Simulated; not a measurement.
**YSi (sextet): correlated methods under varied settings**

Aim: run YSi (sextet) at one geometry under a spread of methods and options, and see what each costs and gives.

Method: the settings change from run to run; program: unnamed code, Gaussian basis.

24 further runs of the same task are left out: 12 for a known fault of the program, 6 that didn't finish, 6 set aside as unsound or not needed.

## Step 1: The system

The geometry is a PBE0/def2-TZVP stationary point (not a proven minimum) of the parent state, kept for this charge and spin. No spin-orbit coupling is included. Elements past krypton take def2 core potentials.

2 atoms, charge 0, spin multiplicity 6.

Atoms are counted from 1 here; the program's logs count them from 0.

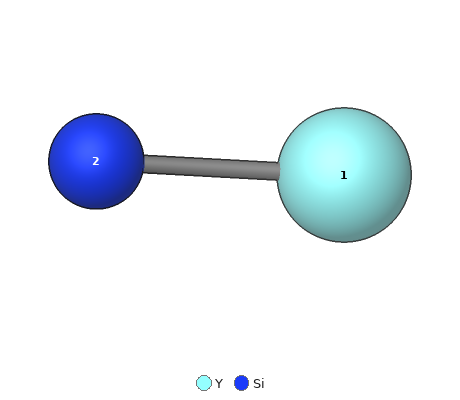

The geometry (yttrium light teal, silicon blue); atoms are numbered from 1 in the order of the file.

## Step 2: CCSD(T) on UHF/def2-SVP

in.yaml

```yaml
crystal:
  periodic: [false, false, false]
  atoms:
    - {symbol: Y, position_ang: [0.000000, 0.000000, 0.000000]}
    - {symbol: Si, position_ang: [0.000000, 0.000000, 2.663000]}
basis:
  gaussian: {orbitals: def2-SVP, fitting: {mean_field: def2-universal-jkfit}}
magnetization: {spin_polarized: true, initial_magnetization: 5}
correlation: {method: ccsd_t, electrons: all}
scf: {lower_state_search: off}
```

Launch:

```
dft run in.yaml --threads 1 --pin off --events-out ev --progress --plain --max-ram 2393MiB
```

Log:

```text
Functional definition: HF
  name "HF"
  cite "Fock, Z. Phys. 61, 126 (1930) doi:10.1007/BF01340294"
  parent pbe
  exchange = exact_x
  correlation = 0
these checks for a lower state are left out or cut short: stability, starts, cluster_reference, orbital_swaps, neighbouring_geometries, increment
383 factors; integrals over basis functions are off by at most 1.5e-2 eV
mean field evaluation 1: about -8886.2130 eV, gradient 7.2e0 eV
mean field evaluation 2: about -8887.0666 eV, gradient 3.3e0 eV
mean field evaluation 4: about -8887.2883 eV, gradient 4.4e-1 eV
mean field evaluation 8: about -8887.2959 eV, gradient 7.2e-3 eV
mean field evaluation 16: about -8887.3401 eV, gradient 1.1e0 eV
mean field -8887.56960256 eV, -326.6121586830 hartree, gradient 2.7e-6 eV, S^2 8.753205; 0 other end points of the search recorded, 0 dependent functions left out
reference -8887.56960256 eV, -326.6121586830 hartree; 15, 10 occupied and 34, 39 virtual orbitals, 383 factors
second order -5.15046225 eV of doubles, -0.00000000 eV of singles
cycle   1  -5.55691462 eV  change   -4.1e-1 eV  update   7.5e-2
cycle   2  -5.74349775 eV  change   -1.9e-1 eV  update   3.1e-2
cycle   3  -5.77191772 eV  change   -2.8e-2 eV  update   1.8e-2
cycle   4  -5.77364335 eV  change   -1.7e-3 eV  update   1.1e-2
cycle   5  -5.77520806 eV  change   -1.6e-3 eV  update   4.6e-3
cycle   6  -5.77696251 eV  change   -1.8e-3 eV  update   2.4e-3
cycle   7  -5.77725053 eV  change   -2.9e-4 eV  update   1.2e-3
cycle   8  -5.77729566 eV  change   -4.5e-5 eV  update   5.4e-4
cycle   9  -5.77711173 eV  change    1.8e-4 eV  update   2.0e-4
cycle  10  -5.77709879 eV  change    1.3e-5 eV  update   5.5e-5
cycle  11  -5.77710398 eV  change   -5.2e-6 eV  update   2.0e-5
perturbative correction -0.17860735 eV, -0.0065636990 hartree
Total energy: -8893.52531388 eV, -326.8310270373 hartree
Checks for a lower state left out: stability, starts, cluster_reference, orbital_swaps, neighbouring_geometries, increment
```

It took 1.4 s on 1 thread of AMD EPYC 9R45, shared host.

From the report: ⟨S²⟩ of the determinant 8.753 (pure sextet: 8.75); correlation -5.9557 eV; T1 0.021; largest double amplitude 0.04.

## Step 3: CCSD(T)/def2-SVP

in.yaml

```yaml
crystal:
  periodic: [false, false, false]
  atoms:
    - {symbol: Y, position_ang: [0.000000, 0.000000, 0.000000]}
    - {symbol: Si, position_ang: [0.000000, 0.000000, 2.663000]}
basis:
  gaussian: {orbitals: def2-SVP}
magnetization: {spin_polarized: true, initial_magnetization: 5}
hamiltonian: {xc: {name: PBE0}}
correlation: {method: ccsd_t, electrons: outside_noble_gas}
output: {forces: true}
```

Launched as before.

Log:

```text
Functional definition: PBE0
  name "PBE0"
  cite "Adamo & Barone, J. Chem. Phys. 110, 6158 (1999) doi:10.1063/1.478522"
  cite "Perdew, Burke & Ernzerhof, Phys. Rev. Lett. 77, 3865 (1996) doi:10.1103/PhysRevLett.77.3865"
  parent pbe
  parameter a = 0.25
  parameter kappa = 0.804
  parameter beta = 0.06672455060314922
  exchange = (1 - a)*pbe_x(kappa = kappa, mu = beta*pi^2/3) + a*exact_x
  correlation = pbe_c(beta = beta)
481 factors; integrals over basis functions are off by at most 9.4e-4 eV
mean field evaluation 1: about -8908.7907 eV, gradient 8.3e0 eV
mean field evaluation 2: about -8908.8044 eV, gradient 8.2e0 eV
mean field evaluation 4: about -8909.3488 eV, gradient 1.3e0 eV
mean field evaluation 8: about -8909.3674 eV, gradient 2.6e-2 eV
mean field evaluation 16: about -8909.3674 eV, gradient 1.1e-4 eV
mean field evaluation 32: about -8909.3643 eV, gradient 3.1e-1 eV
mean field -8909.36740533 eV, -327.4132131598 hartree, gradient 5.7e-6 eV, S^2 8.750993; 6 other end points of the search recorded, 0 dependent functions left out
9 core orbitals not correlated: weight in the atoms' cores, before any rotation towards them, 0.996 or more for the frozen orbitals, at most 0.002 for the correlated occupied ones
reference -8887.24804567 eV, -326.6003416853 hartree; 6, 1 occupied and 34, 39 virtual orbitals, 481 factors
second order -2.11728584 eV of doubles, -0.16423045 eV of singles
cycle   1  -2.56981785 eV  change   -3.0e-1 eV  update   6.2e-2
cycle   2  -2.67344415 eV  change   -1.0e-1 eV  update   2.4e-2
cycle   3  -2.70484589 eV  change   -3.1e-2 eV  update   1.2e-2
cycle   4  -2.70731732 eV  change   -2.5e-3 eV  update   7.0e-3
cycle   5  -2.70764926 eV  change   -3.3e-4 eV  update   3.7e-3
cycle   6  -2.70773809 eV  change   -8.9e-5 eV  update   1.8e-3
cycle   7  -2.70790163 eV  change   -1.6e-4 eV  update   7.3e-4
cycle   8  -2.70792959 eV  change   -2.8e-5 eV  update   2.0e-4
cycle   9  -2.70789317 eV  change    3.6e-5 eV  update   8.5e-5
cycle  10  -2.70788231 eV  change    1.1e-5 eV  update   3.5e-5
cycle  11  -2.70788176 eV  change    5.4e-7 eV  update   1.7e-5
cycle  12  -2.70788369 eV  change   -1.9e-6 eV  update   7.3e-6
cycle  13  -2.70788191 eV  change    1.8e-6 eV  update   3.3e-6
cycle  14  -2.70788095 eV  change    9.6e-7 eV  update   1.4e-6
cycle  15  -2.70788073 eV  change    2.2e-7 eV  update   6.1e-7
cycle  16  -2.70788077 eV  change   -4.6e-8 eV  update   2.8e-7
cycle  17  -2.70788079 eV  change   -1.5e-8 eV  update   1.4e-7
perturbative correction -0.10007976 eV, -0.0036778634 hartree
the calculation of the forces begins
Total energy: -8890.05600622 eV, -326.7035323321 hartree
Atom 0 at     0.000000     0.000000     0.000000 Å, force    -0.000000    -0.000000    -0.854219 eV/Å
Atom 1 at     0.000000     0.000000     2.663000 Å, force     0.000000    -0.000000     0.854219 eV/Å
Dipole moment:     0.000000    -0.000000    -0.755395 e Å
```

Wall time 3.7 s (1 thread of AMD EPYC 9R45, shared host).

From the report: ⟨S²⟩ of the determinant 8.751 (pure sextet: 8.75); correlation -2.8080 eV; T1 0.040; largest double amplitude 0.04. The orbitals are Kohn-Sham ones, so correlation energy and T1 don't compare with those on Hartree-Fock orbitals.

## Step 4: CASSCF(5,8)/def2-SVP

in.yaml

```yaml
crystal:
  periodic: [false, false, false]
  atoms:
    - {symbol: Y, position_ang: [0.000000, 0.000000, 0.000000]}
    - {symbol: Si, position_ang: [0.000000, 0.000000, 2.663000]}
basis:
  gaussian: {orbitals: def2-SVP}
magnetization: {spin_polarized: false, initial_magnetization: 5}
correlation: {active_space: {window: {electrons: 5, orbitals: 8}}}
scf: {lower_state_search: off}
```

Same command.

Log:

```text
Functional definition: HF
  name "HF"
  cite "Fock, Z. Phys. 61, 126 (1930) doi:10.1007/BF01340294"
  parent pbe
  exchange = exact_x
  correlation = 0
these checks for a lower state are left out or cut short: stability, starts, cluster_reference, orbital_swaps, neighbouring_geometries, increment
481 factors; integrals over basis functions are off by at most 9.4e-4 eV
mean field evaluation 1: about -8886.0406 eV, gradient 7.5e0 eV
mean field evaluation 2: about -8886.1422 eV, gradient 7.5e0 eV
mean field evaluation 4: about -8887.2065 eV, gradient 1.4e0 eV
mean field evaluation 8: about -8887.2609 eV, gradient 1.8e-1 eV
mean field evaluation 16: about -8887.2624 eV, gradient 4.5e-3 eV
mean field evaluation 32: about -8887.5147 eV, gradient 4.1e-2 eV
mean field -8887.51473881 eV, -326.6101424775 hartree, gradient 7.1e-6 eV, S^2 8.750000; 0 other end points of the search recorded, 0 dependent functions left out
reference -8887.51473881 eV, -326.6101424775 hartree; 15, 10 occupied and 34, 39 virtual orbitals, 481 factors
state -8887.77456786 eV, -326.6196910187 hartree
Total energy: -8887.77456786 eV, -326.6196910187 hartree
Checks for a lower state left out: stability, starts, cluster_reference, orbital_swaps, neighbouring_geometries, increment
```

It took 0.39 s on 1 thread of AMD EPYC 9R45, shared host.

From the report: 56 determinants; active occupations 1.00, 1.00, 0.99, 0.99, 0.99, 0.01, 0.01, 0.01.

## Step 5: MP2 on ROHF/def2-SVP

Changes to in.yaml since step 4:

```diff
@@ -8,3 +8,4 @@
 magnetization: {spin_polarized: false, initial_magnetization: 5}
-correlation: {active_space: {window: {electrons: 5, orbitals: 8}}}
+correlation: {method: mp2, electrons: all}
 scf: {lower_state_search: off}
+output: {forces: true}
```

The command is unchanged.

Log:

```text
Functional definition: HF
  name "HF"
  cite "Fock, Z. Phys. 61, 126 (1930) doi:10.1007/BF01340294"
  parent pbe
  exchange = exact_x
  correlation = 0
these checks for a lower state are left out or cut short: starts, cluster_reference, orbital_swaps, neighbouring_geometries, increment
481 factors; integrals over basis functions are off by at most 9.4e-4 eV
mean field evaluation 1: about -8886.0406 eV, gradient 7.5e0 eV
mean field evaluation 2: about -8886.1422 eV, gradient 7.5e0 eV
mean field evaluation 4: about -8887.2065 eV, gradient 1.4e0 eV
mean field evaluation 8: about -8887.2609 eV, gradient 1.8e-1 eV
mean field evaluation 16: about -8887.2624 eV, gradient 4.5e-3 eV
mean field evaluation 32: about -8887.5147 eV, gradient 4.1e-2 eV
mean field -8887.51473881 eV, -326.6101424775 hartree, gradient 7.1e-6 eV, S^2 8.750000; 0 other end points of the search recorded, 0 dependent functions left out
reference -8887.51473881 eV, -326.6101424775 hartree; 15, 10 occupied and 34, 39 virtual orbitals, 481 factors
second order -5.18006375 eV of doubles, -0.04090541 eV of singles
the calculation of the forces begins
Total energy: -8892.73570796 eV, -326.8020095549 hartree
Atom 0 at     0.000000     0.000000     0.000000 Å, force     0.000000    -0.000000    -0.398858 eV/Å
Atom 1 at     0.000000     0.000000     2.663000 Å, force    -0.000000     0.000000     0.398858 eV/Å
Dipole moment:     0.000000     0.000000    -0.898617 e Å
Checks for a lower state left out: starts, cluster_reference, orbital_swaps, neighbouring_geometries, increment
```

It took 0.48 s on 1 thread of AMD EPYC 9R45, shared host.

## Step 6: BCCD(T)/def2-SVP

Changes to in.yaml since step 5:

```diff
@@ -8,4 +8,4 @@
 magnetization: {spin_polarized: false, initial_magnetization: 5}
-correlation: {method: mp2, electrons: all}
-scf: {lower_state_search: off}
-output: {forces: true}
+hamiltonian: {xc: {name: B3LYP}}
+correlation: {method: bccd_t, electrons: outside_noble_gas}
+scf: {omitted_lower_state_checks: [cluster_reference]}
```

Same command.

Log:

```text
Functional definition: B3LYP
  name "B3LYP"
  cite "Stephens, Devlin, Chabalowski & Frisch, J. Phys. Chem. 98, 11623 (1994) doi:10.1021/j100096a001"
  cite "Becke, Phys. Rev. A 38, 3098 (1988) doi:10.1103/PhysRevA.38.3098"
  cite "Lee, Yang & Parr, Phys. Rev. B 37, 785 (1988) doi:10.1103/PhysRevB.37.785"
  cite "Vosko, Wilk & Nusair, Can. J. Phys. 58, 1200 (1980) doi:10.1139/p80-159"
  parameter a0 = 0.2
  parameter ax = 0.72
  parameter ac = 0.81
  exchange = (1 - a0 - ax)*slater_x + ax*b88_x + a0*exact_x
  correlation = (1 - ac)*vwn_rpa_c + ac*lyp_c
these checks for a lower state are left out or cut short: cluster_reference
481 factors; integrals over basis functions are off by at most 9.4e-4 eV
mean field evaluation 1: about -8912.6402 eV, gradient 1.2e1 eV
mean field evaluation 2: about -8912.6535 eV, gradient 1.2e1 eV
mean field evaluation 4: about -8913.3392 eV, gradient 4.9e0 eV
mean field evaluation 8: about -8913.5549 eV, gradient 3.7e-1 eV
mean field evaluation 16: about -8913.5561 eV, gradient 8.2e-5 eV
mean field evaluation 32: about -8913.1526 eV, gradient 2.5e-6 eV
mean field evaluation 64: about -8913.4724 eV, gradient 3.5e0 eV
mean field evaluation 96: about -8913.1526 eV, gradient 2.9e-4 eV
mean field evaluation 128: about -8913.1392 eV, gradient 6.0e-1 eV
mean field -8913.55608262 eV, -327.5671442110 hartree, gradient 7.3e-7 eV, S^2 8.750000; 14 other end points of the search recorded, 0 dependent functions left out
9 core orbitals not correlated: weight in the atoms' cores, before any rotation towards them, 0.996 or more for the frozen orbitals, at most 0.003 for the correlated occupied ones
reference -8887.11744841 eV, -326.5955423244 hartree; 6, 1 occupied and 34, 39 virtual orbitals, 481 factors
second order -2.14924433 eV of doubles, -0.21510503 eV of singles
cycle   1  -2.66136127 eV  change   -3.1e-1 eV  update   6.6e-2
cycle   2  -2.75338762 eV  change   -9.2e-2 eV  update   2.4e-2
cycle   3  -2.78895548 eV  change   -3.6e-2 eV  update   1.2e-2
cycle   4  -2.78832244 eV  change    6.3e-4 eV  update   6.5e-3
cycle   5  -2.78687252 eV  change    1.4e-3 eV  update   3.4e-3
cycle   6  -2.78641996 eV  change    4.5e-4 eV  update   1.8e-3
cycle   7  -2.78634620 eV  change    7.4e-5 eV  update   7.8e-4
cycle   8  -2.78641107 eV  change   -6.5e-5 eV  update   2.4e-4
cycle   9  -2.78638258 eV  change    2.8e-5 eV  update   1.0e-4
cycle  10  -2.78638971 eV  change   -7.1e-6 eV  update   4.1e-5
cycle  11  -2.78639696 eV  change   -7.3e-6 eV  update   1.9e-5
cycle  12  -2.78639808 eV  change   -1.1e-6 eV  update   8.6e-6
perturbative correction -0.09410228 eV, -0.0034581949 hartree
Total energy: -8889.99794877 eV, -326.7013987602 hartree
Checks for a lower state left out: cluster_reference
```

It took 7.5 s on 1 thread of AMD EPYC 9R45, shared host.

From the report: correlation -2.8805 eV; largest double amplitude 0.04.

## Step 7: The runs in one table

| level | correlated | functions | energy (eV) | time |
| --- | --- | --- | --- | --- |
| CCSD(T) on UHF/def2-SVP | all | 49 | -8893.5253 | 1.4 s |
| CCSD(T)/def2-SVP (on PBE0 orbitals) | outside noble gas | 49 | -8890.0560 | 3.7 s |
| CASSCF(5,8)/def2-SVP |  | 49 | -8887.7746 | 0.39 s |
| MP2 on ROHF/def2-SVP | all | 49 | -8892.7357 | 0.48 s |
| BCCD(T)/def2-SVP (on B3LYP orbitals) | outside noble gas | 49 | -8889.9979 | 7.5 s |

## Step 8: Summary of results

```
quantity                                        value
    runs                                            5
quickest                 CASSCF(5,8)/def2-SVP, 0.39 s
 slowest  BCCD(T)/def2-SVP (on B3LYP orbitals), 7.5 s
```

Total energies in different bases, with other cores or another treatment of relativity can't be set against each other. BCCD(T)/def2-SVP (on B3LYP orbitals) took 19 times as long as CASSCF(5,8)/def2-SVP; the jobs differ in more than the method.
